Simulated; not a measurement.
# AlNH (doublet): from Hartree-Fock to the top rungs at distance Al1–H3 = 2.960 Å, cc-pVDZ

How much of the correlation energy of AlNH (doublet) does each wave-function method recover here?

Program: an electronic-structure code, Gaussian basis. Level of theory: cc-pVDZ, core rule «outside noble gas», up to 6 orbitals frozen. These are calculated values, not measurements.

Plan: UHF; CCSD(T) on ROHF; CCSD(T) on UHF; BCCD(T) on ROHF; CISD; CCSDT(Q) on ROHF; CCSDT(Q) on UHF; CCSDTQ on ROHF; CASSCF and MRCISD+Q, 3 electrons in 3 orbitals; CASSCF and NEVPT2, 3 electrons in 3 orbitals; CASSCF and MRCISD+Q, 9 electrons in 9 orbitals; CASSCF and NEVPT2, 9 electrons in 9 orbitals.

5 further runs of the same task are left out: 4 for a known fault of the program, 1 that didn't finish.

### Step 1. What is computed

The geometry derives from a PBE0/def2-TZVP stationary point (not a proven minimum). One bond is set to the value named and the two fragments are kept rigid.

3 atoms, charge 0, spin multiplicity 2.

Atoms are counted from 1 here; the program's logs count them from 0.

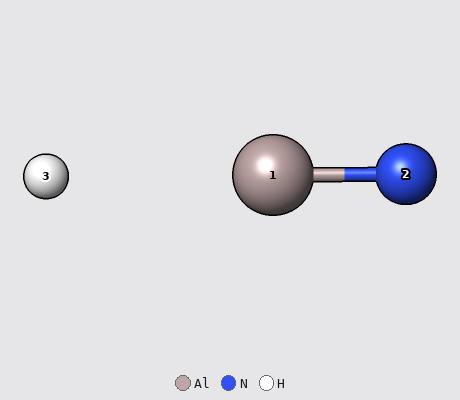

The geometry (aluminium light grey, nitrogen blue, hydrogen white); atoms are numbered from 1 in the order of the file.

In the tables R marks a restricted open-shell determinant and U an unrestricted one; 'pair' is the active space of 3 electrons in 3 orbitals; 'valence' is the active space of 9 electrons in 9 orbitals; energies count from the table's Hartree-Fock row.

### Step 2. UHF

File in.yaml:

```yaml
crystal:
  periodic: [false, false, false]
  atoms:
    - {symbol: Al, position_ang: [0.000000, 0.000000, -0.409135]}
    - {symbol: N, position_ang: [0.000000, 0.000000, -2.141729]}
    - {symbol: H, position_ang: [0.000000, 0.000000, 2.550865]}
basis:
  gaussian: {orbitals: cc-pVDZ}
magnetization: {spin_polarized: true, initial_magnetization: 1}
hamiltonian: {xc: hf}
output: {orbitals: {seedname: orbitals}}
```

Command:

```sh
$ dft run in.yaml --threads 1 --pin off --events-out ev --progress --plain --max-ram 8192MiB --backend cpu
```

The program printed:

```text
Functional definition: HF
  name "HF"
  cite "Fock, Z. Phys. 61, 126 (1930) doi:10.1007/BF01340294"
  parent pbe
  exchange = exact_x
  correlation = 0
360 factors; integrals over basis functions are off by at most 7.6e-4 eV
mean field evaluation 1: about -8059.4286 eV, gradient 4.0e1 eV
mean field evaluation 2: about -8059.4645 eV, gradient 4.0e1 eV
mean field evaluation 4: about -8070.3003 eV, gradient 1.1e1 eV
mean field evaluation 8: about -8073.2822 eV, gradient 1.7e0 eV
mean field evaluation 16: about -8074.2411 eV, gradient 2.3e-1 eV
mean field evaluation 32: about -8074.2425 eV, gradient 1.2e-1 eV
mean field evaluation 64: about -8075.5969 eV, gradient 1.8e0 eV
mean field evaluation 96: about -8074.2419 eV, gradient 9.0e-2 eV
mean field evaluation 128: about -8075.6393 eV, gradient 2.9e-1 eV
mean field evaluation 160: about -8075.6221 eV, gradient 2.6e-1 eV
mean field evaluation 192: about -8075.6550 eV, gradient 9.6e-2 eV
mean field evaluation 224: about -8070.1620 eV, gradient 1.3e1 eV
mean field evaluation 256: about -8074.5697 eV, gradient 2.4e-2 eV
mean field evaluation 288: about -8074.4233 eV, gradient 7.1e-2 eV
mean field evaluation 320: about -8075.6005 eV, gradient 4.0e-1 eV
mean field evaluation 352: about -8071.1368 eV, gradient 8.2e0 eV
mean field evaluation 384: about -8052.4594 eV, gradient 3.6e1 eV
mean field evaluation 416: about -8074.4236 eV, gradient 4.6e-3 eV
mean field evaluation 448: about -8068.6026 eV, gradient 8.8e0 eV
mean field -8075.65771652 eV, -296.7749472048 hartree, gradient 6.4e-6 eV, S^2 1.956239; 15 other end points of the search recorded, 0 dependent functions left out
reference -8075.65771652 eV, -296.7749472048 hartree; 11, 10 occupied and 26, 27 virtual orbitals, 360 factors
Total energy: -8075.65771652 eV, -296.7749472048 hartree
```

It took 2.5 s on 1 thread of AMD EPYC 7R13, shared host.

From the report: ⟨S²⟩ of the determinant 1.956 (pure doublet: 0.75). The determinant is far from a pure spin state, so its energy mixes those of several spin states (harmless only where they are near-degenerate, as at dissociation).

### Step 3. CCSD(T) on ROHF

in.yaml, as its differences from that of step 2:

```diff
@@ -8,4 +8,4 @@
   gaussian: {orbitals: cc-pVDZ}
-magnetization: {spin_polarized: true, initial_magnetization: 1}
-hamiltonian: {xc: hf}
-output: {orbitals: {seedname: orbitals}}
+magnetization: {spin_polarized: false, initial_magnetization: 1}
+correlation: {method: ccsd_t, electrons: outside_noble_gas}
+output: {forces: true}
```

Launched as before.

The program printed, cut to the lines that bear on the results:

```text
Functional definition: HF
  name "HF"
  cite "Fock, Z. Phys. 61, 126 (1930) doi:10.1007/BF01340294"
  parent pbe
[...]
360 factors; integrals over basis functions are off by at most 7.6e-4 eV
[...]
mean field -8073.07692384 eV, -296.6801048229 hartree, gradient 9.6e-6 eV, S^2 0.750000; 17 other end points of the search recorded, 0 dependent functions left out
[...]
determinant -8073.07692384 eV, -296.6801048229 hartree, with singles and doubles -8078.42881819 eV, -296.8767833127 hartree
determinant -8073.07093540 eV, -296.6798847518 hartree, with singles and doubles -8078.37680421 eV, -296.8748718343 hartree
determinant -8072.88680466 eV, -296.6731180720 hartree, with singles and doubles -8080.09621276 eV, -296.9380589328 hartree
determinant -8072.88680466 eV, -296.6731180720 hartree, with singles and doubles -8080.09621151 eV, -296.9380588869 hartree
[...]
6 core orbitals not correlated: weight in the atoms' cores, before any rotation towards them, 1.000 or more for the frozen orbitals, at most 0.000 for the correlated occupied ones
reference -8072.88680466 eV, -296.6731180720 hartree; 5, 4 occupied and 26, 27 virtual orbitals, 360 factors
second order -6.18180768 eV of doubles, -0.05980574 eV of singles
cycle   1  -7.36558834 eV  change    6.6e-7 eV  update   3.1e-6
[...]
cycle   8  -7.36557520 eV  change    8.9e-7 eV  update   4.2e-7
perturbative correction -0.56291405 eV, -0.0206867097 hartree
WARN: these amplitudes may be one of several solutions (largest doubles amplitude 0.35, level shift 0.90 eV)
[...]
Total energy: -8080.81529391 eV, -296.9644846777 hartree
Atom 0 at     0.000000     0.000000    -0.409135 Å, force     0.000000    -0.000000     2.947606 eV/Å
Atom 1 at     0.000000     0.000000    -2.141729 Å, force     0.000000    -0.000000    -2.516360 eV/Å
Atom 2 at     0.000000     0.000000     2.550865 Å, force     0.000000    -0.000000    -0.431247 eV/Å
Dipole moment:     0.000000     0.000000     0.322567 e Å
```

It took 10 s on 1 thread of AMD EPYC 7R13, shared host.

From the report: correlation -7.9285 eV; T1 0.129; largest double amplitude 0.35. The report flags that the cluster equations may have other roots.

### Step 4. CCSD(T) on UHF

in.yaml, as its differences from that of step 3:

```diff
@@ -8,3 +8,3 @@
   gaussian: {orbitals: cc-pVDZ}
-magnetization: {spin_polarized: false, initial_magnetization: 1}
+magnetization: {spin_polarized: true, initial_magnetization: 1}
 correlation: {method: ccsd_t, electrons: outside_noble_gas}
```

The command is unchanged.

The program printed, cut to the lines that bear on the results:

```text
Functional definition: HF
  name "HF"
  cite "Fock, Z. Phys. 61, 126 (1930) doi:10.1007/BF01340294"
  parent pbe
[...]
360 factors; integrals over basis functions are off by at most 7.6e-4 eV
[...]
mean field -8075.65771652 eV, -296.7749472048 hartree, gradient 1.9e-6 eV, S^2 1.956239; 32 other end points of the search recorded, 0 dependent functions left out
determinant -8075.65771652 eV, -296.7749472048 hartree, with singles and doubles -8080.26984508 eV, -296.9444398031 hartree
determinant -8075.56483481 eV, -296.7715338647 hartree, with singles and doubles -8080.13839101 eV, -296.9396089552 hartree
determinant -8075.44237630 eV, -296.7670335977 hartree, with singles and doubles -8080.48495833 eV, -296.9523450694 hartree
determinant -8074.96791991 eV, -296.7495976470 hartree, with singles and doubles -8079.79421883 eV, -296.9269608608 hartree
[...]
reference -8075.44237630 eV, -296.7670335977 hartree; 5, 4 occupied and 26, 27 virtual orbitals, 360 factors
second order -4.08137087 eV of doubles, -0.00000000 eV of singles
cycle   1  -5.06603609 eV  change    3.1e-6 eV  update   4.0e-6
[...]
cycle   4  -5.06603403 eV  change   -1.7e-6 eV  update   1.0e-6
perturbative correction -0.20405720 eV, -0.0074989636 hartree
WARN: the results are in doubt because among natural orbitals full CI differs from the method by -0.095 eV
[...]
Total energy: -8080.71246753 eV, -296.9607058779 hartree
Atom 0 at     0.000000     0.000000    -0.409135 Å, force     0.000000     0.000000     2.780152 eV/Å
Atom 1 at     0.000000     0.000000    -2.141729 Å, force     0.000000    -0.000000    -2.324853 eV/Å
Atom 2 at     0.000000     0.000000     2.550865 Å, force    -0.000000     0.000000    -0.455299 eV/Å
Dipole moment:    -0.000000    -0.000000     0.357071 e Å
In doubt: among natural orbitals full CI differs from the method by -0.095 eV
```

Wall time 16 s (1 thread of AMD EPYC 7R13, shared host).

From the report: ⟨S²⟩ of the determinant 1.802 (pure doublet: 0.75); correlation -5.2701 eV; T1 0.066; largest double amplitude 0.09. The determinant is far from a pure spin state, so its energy mixes those of several spin states (harmless only where they are near-degenerate, as at dissociation). The program marks this result as in doubt; its last lines say why.

### Step 5. BCCD(T) on ROHF

in.yaml, as its differences from that of step 4:

```diff
@@ -8,4 +8,3 @@
   gaussian: {orbitals: cc-pVDZ}
-magnetization: {spin_polarized: true, initial_magnetization: 1}
-correlation: {method: ccsd_t, electrons: outside_noble_gas}
-output: {forces: true}
+magnetization: {spin_polarized: false, initial_magnetization: 1}
+correlation: {method: bccd_t, electrons: outside_noble_gas}
```

The command is unchanged.

The program printed, cut to the lines that bear on the results:

```text
Functional definition: HF
  name "HF"
  cite "Fock, Z. Phys. 61, 126 (1930) doi:10.1007/BF01340294"
  parent pbe
[...]
360 factors; integrals over basis functions are off by at most 7.6e-4 eV
[...]
mean field -8073.07692384 eV, -296.6801048229 hartree, gradient 9.6e-6 eV, S^2 0.750000; 17 other end points of the search recorded, 0 dependent functions left out
[...]
determinant -8073.07692384 eV, -296.6801048229 hartree, with singles and doubles -8078.42881819 eV, -296.8767833127 hartree
determinant -8073.07093540 eV, -296.6798847518 hartree, with singles and doubles -8078.37680421 eV, -296.8748718343 hartree
determinant -8072.88680466 eV, -296.6731180720 hartree, with singles and doubles -8080.09621276 eV, -296.9380589328 hartree
determinant -8072.88680466 eV, -296.6731180720 hartree, with singles and doubles -8080.09621151 eV, -296.9380588869 hartree
[...]
determinant -8072.62672859 eV, -296.6635604527 hartree, with singles and doubles -8079.60443971 eV, -296.9199866069 hartree
determinant -8071.88915501 eV, -296.6364551236 hartree, with singles and doubles -8080.18847918 eV, -296.9414496616 hartree
unrestricted determinant -8075.65771652 eV, -296.7749472048 hartree, S^2 1.9562
6 core orbitals not correlated: weight in the atoms' cores, before any rotation towards them, 1.000 or more for the frozen orbitals, at most 0.000 for the correlated occupied ones
reference -8072.88680466 eV, -296.6731180720 hartree; 5, 4 occupied and 26, 27 virtual orbitals, 360 factors
second order -6.18180768 eV of doubles, -0.05980574 eV of singles
cycle   1  -7.24970140 eV  change    1.2e-1 eV  update   1.2e-1
[...]
cycle  25  -7.55682920 eV  change    7.6e-6 eV  update   7.9e-6
perturbative correction -0.28266197 eV, -0.0103876358 hartree
WARN: the results are in doubt because among natural orbitals full CI differs from the method by -0.103 eV
Total energy: -8080.72629583 eV, -296.9612140589 hartree
In doubt: among natural orbitals full CI differs from the method by -0.103 eV
```

It took 9.5 s on 1 thread of AMD EPYC 7R13, shared host.

From the report: correlation -7.8395 eV; largest double amplitude 0.08. Mind the lines of doubt at the end of the log.

### Step 6. CISD

in.yaml, as its differences from that of step 5:

```diff
@@ -9,2 +9,2 @@
 magnetization: {spin_polarized: false, initial_magnetization: 1}
-correlation: {method: bccd_t, electrons: outside_noble_gas}
+correlation: {active_space: {ras: {orbitals: [4, 1, 26], electrons: 9, max_holes: 2, max_particles: 2}, fixed_orbitals: true}}
```

Same command.

The program printed, cut to the lines that bear on the results:

```text
Functional definition: HF
  name "HF"
  cite "Fock, Z. Phys. 61, 126 (1930) doi:10.1007/BF01340294"
  parent pbe
[...]
360 factors; integrals over basis functions are off by at most 7.6e-4 eV
[...]
mean field -8073.07692384 eV, -296.6801048229 hartree, gradient 9.6e-6 eV, S^2 0.750000; 15 other end points of the search recorded, 0 dependent functions left out
reference -8073.07692384 eV, -296.6801048229 hartree; 11, 10 occupied and 26, 27 virtual orbitals, 360 factors
state -8078.15765763 eV, -296.8668183460 hartree
Total energy: -8078.15765763 eV, -296.8668183460 hartree
```

Run time: 2.8 s. Hardware: 1 thread of AMD EPYC 7R13, shared host.

From the report: 14,913 determinants.

### Step 7. CCSDT(Q) on ROHF

in.yaml, as its differences from that of step 6:

```diff
@@ -9,2 +9,2 @@
 magnetization: {spin_polarized: false, initial_magnetization: 1}
-correlation: {active_space: {ras: {orbitals: [4, 1, 26], electrons: 9, max_holes: 2, max_particles: 2}, fixed_orbitals: true}}
+correlation: {method: ccsdt_q, electrons: outside_noble_gas}
```

Launched as before.

The program printed, cut to the lines that bear on the results:

```text
Functional definition: HF
  name "HF"
  cite "Fock, Z. Phys. 61, 126 (1930) doi:10.1007/BF01340294"
  parent pbe
[...]
658 factors; integrals over basis functions are off by at most 1.7e-7 eV
[...]
mean field -8073.07700937 eV, -296.6801079662 hartree, gradient 9.6e-6 eV, S^2 0.750000; 17 other end points of the search recorded, 0 dependent functions left out
[...]
determinant -8073.07700937 eV, -296.6801079662 hartree, with singles and doubles -8078.42891754 eV, -296.8767869640 hartree
determinant -8073.07102073 eV, -296.6798878878 hartree, with singles and doubles -8078.37690440 eV, -296.8748755160 hartree
determinant -8072.88688204 eV, -296.6731209158 hartree, with singles and doubles -8080.09630081 eV, -296.9380621688 hartree
determinant -8072.88688204 eV, -296.6731209158 hartree, with singles and doubles -8080.09629939 eV, -296.9380621167 hartree
[...]
determinant -8072.62681161 eV, -296.6635635037 hartree, with singles and doubles -8079.60452915 eV, -296.9199898938 hartree
determinant -8071.88924196 eV, -296.6364583190 hartree, with singles and doubles -8080.18856703 eV, -296.9414528897 hartree
unrestricted determinant -8075.65780702 eV, -296.7749505306 hartree, S^2 1.9562
6 core orbitals not correlated: weight in the atoms' cores, before any rotation towards them, 1.000 or more for the frozen orbitals, at most 0.000 for the correlated occupied ones
reference -8072.88688204 eV, -296.6731209158 hartree; 5, 4 occupied and 26, 27 virtual orbitals, 658 factors
second order -6.18185706 eV of doubles, -0.05980528 eV of singles
cycle   1  -7.36559830 eV  change    1.4e-6 eV  update   1.0e-1
[...]
cycle  46  -7.95480627 eV  change    7.1e-8 eV  update   2.3e-7
perturbative correction -0.09329160 eV, -0.0034284030 hartree
WARN: these amplitudes may be one of several solutions (largest doubles amplitude 0.52, level shift 0.90 eV)
Total energy: -8080.93497991 eV, -296.9688830573 hartree
```

It took 24 s on 1 thread of AMD EPYC 7R13, shared host.

From the report: correlation -8.0481 eV; T1 0.094; largest double amplitude 0.52. The report flags that the cluster equations may have other roots.

### Step 8. CCSDT(Q) on UHF

in.yaml, as its differences from that of step 7:

```diff
@@ -8,3 +8,3 @@
   gaussian: {orbitals: cc-pVDZ}
-magnetization: {spin_polarized: false, initial_magnetization: 1}
+magnetization: {spin_polarized: true, initial_magnetization: 1}
 correlation: {method: ccsdt_q, electrons: outside_noble_gas}
```

Launched as before.

The program printed, cut to the lines that bear on the results:

```text
Functional definition: HF
  name "HF"
  cite "Fock, Z. Phys. 61, 126 (1930) doi:10.1007/BF01340294"
  parent pbe
[...]
658 factors; integrals over basis functions are off by at most 1.7e-7 eV
[...]
mean field -8075.65780702 eV, -296.7749505306 hartree, gradient 1.9e-6 eV, S^2 1.956247; 32 other end points of the search recorded, 0 dependent functions left out
determinant -8075.65780702 eV, -296.7749505306 hartree, with singles and doubles -8080.26993897 eV, -296.9444432535 hartree
determinant -8075.56492305 eV, -296.7715371076 hartree, with singles and doubles -8080.13849101 eV, -296.9396126299 hartree
determinant -8075.44245827 eV, -296.7670366101 hartree, with singles and doubles -8080.48504940 eV, -296.9523484158 hartree
determinant -8074.96801116 eV, -296.7496010002 hartree, with singles and doubles -8079.79431114 eV, -296.9269642532 hartree
[...]
determinant -8074.85596168 eV, -296.7454832578 hartree, with singles and doubles -8080.04261285 eV, -296.9360891726 hartree
determinant -8074.80724254 eV, -296.7436928625 hartree, with singles and doubles -8080.13876112 eV, -296.9396225563 hartree
determinant -8073.20296802 eV, -296.6847368611 hartree, with singles and doubles -8080.32244699 eV, -296.9463728877 hartree
[...]
6 core orbitals not correlated: weight in the atoms' cores, before any rotation towards them, 1.000 or more for the frozen orbitals, at most 0.000 for the correlated occupied ones
reference -8075.44245827 eV, -296.7670366101 hartree; 5, 4 occupied and 26, 27 virtual orbitals, 658 factors
second order -4.08138875 eV of doubles, -0.00000000 eV of singles
cycle   1  -4.56684737 eV  change   -4.9e-1 eV  update   1.0e-1
[...]
cycle  63  -5.40595670 eV  change   -1.1e-7 eV  update   3.3e-7
perturbative correction -0.06375402 eV, -0.0023429171 hartree
Total energy: -8080.91216900 eV, -296.9680447718 hartree
```

It took 35 s on 1 thread of AMD EPYC 7R13, shared host.

From the report: ⟨S²⟩ of the determinant 1.802 (pure doublet: 0.75); correlation -5.4697 eV; T1 0.089; largest double amplitude 0.28. The determinant is far from a pure spin state, so its energy mixes those of several spin states (harmless only where they are near-degenerate, as at dissociation).

### Step 9. CCSDTQ on ROHF

in.yaml, as its differences from that of step 8:

```diff
@@ -8,3 +8,3 @@
   gaussian: {orbitals: cc-pVDZ}
-magnetization: {spin_polarized: true, initial_magnetization: 1}
-correlation: {method: ccsdt_q, electrons: outside_noble_gas}
+magnetization: {spin_polarized: false, initial_magnetization: 1}
+correlation: {method: ccsdtq, electrons: outside_noble_gas}
```

Command:

```sh
$ dft run in.yaml --threads 2 --pin off --events-out ev --progress --plain --max-ram 24576MiB --backend cuda --devices 0, --max-vram 18GiB
```

The program printed, cut to the lines that bear on the results:

```text
Functional definition: HF
  name "HF"
  cite "Fock, Z. Phys. 61, 126 (1930) doi:10.1007/BF01340294"
  parent pbe
[...]
658 factors; integrals over basis functions are off by at most 1.7e-7 eV
[...]
mean field -8073.07700937 eV, -296.6801079662 hartree, gradient 9.6e-6 eV, S^2 0.750000; 17 other end points of the search recorded, 0 dependent functions left out
[...]
determinant -8073.07700937 eV, -296.6801079662 hartree, with singles and doubles -8078.42892229 eV, -296.8767871385 hartree
determinant -8073.07102073 eV, -296.6798878878 hartree, with singles and doubles -8078.37690296 eV, -296.8748754632 hartree
determinant -8072.88688204 eV, -296.6731209158 hartree, with singles and doubles -8080.09630014 eV, -296.9380621443 hartree
determinant -8072.88688204 eV, -296.6731209158 hartree, with singles and doubles -8080.09630029 eV, -296.9380621496 hartree
[...]
determinant -8072.88688204 eV, -296.6731209158 hartree, with singles and doubles -8080.25248118 eV, -296.9438016914 hartree
determinant -8072.62681161 eV, -296.6635635037 hartree, with singles and doubles -8079.60452528 eV, -296.9199897512 hartree
determinant -8071.88924196 eV, -296.6364583190 hartree, with singles and doubles -8080.18856207 eV, -296.9414527077 hartree
unrestricted determinant -8075.65780702 eV, -296.7749505306 hartree, S^2 1.9562
6 core orbitals not correlated: weight in the atoms' cores, before any rotation towards them, 1.000 or more for the frozen orbitals, at most 0.000 for the correlated occupied ones
reference -8072.88688204 eV, -296.6731209158 hartree; 5, 4 occupied and 26, 27 virtual orbitals, 658 factors
second order -6.18185687 eV of doubles, -0.05980529 eV of singles
cycle   1  -6.32240287 eV  change   -3.3e-1 eV  update   1.8e-1
[...]
cycle  51  -8.03128894 eV  change   -4.3e-7 eV  update   3.9e-7
WARN: these amplitudes may be one of several solutions (largest doubles amplitude 0.54, level shift 0.90 eV)
Total energy: -8080.91817098 eV, -296.9682653405 hartree
```

It took 42 s on 1 × H100 (card shared with other runs) with 2 threads of AMD EPYC 7R13, shared host; peak host memory 0.87 GiB.

From the report: correlation -8.0313 eV; T1 0.088; largest double amplitude 0.54. The report flags that the cluster equations may have other roots.

(Part 1 of 2 ends here.)
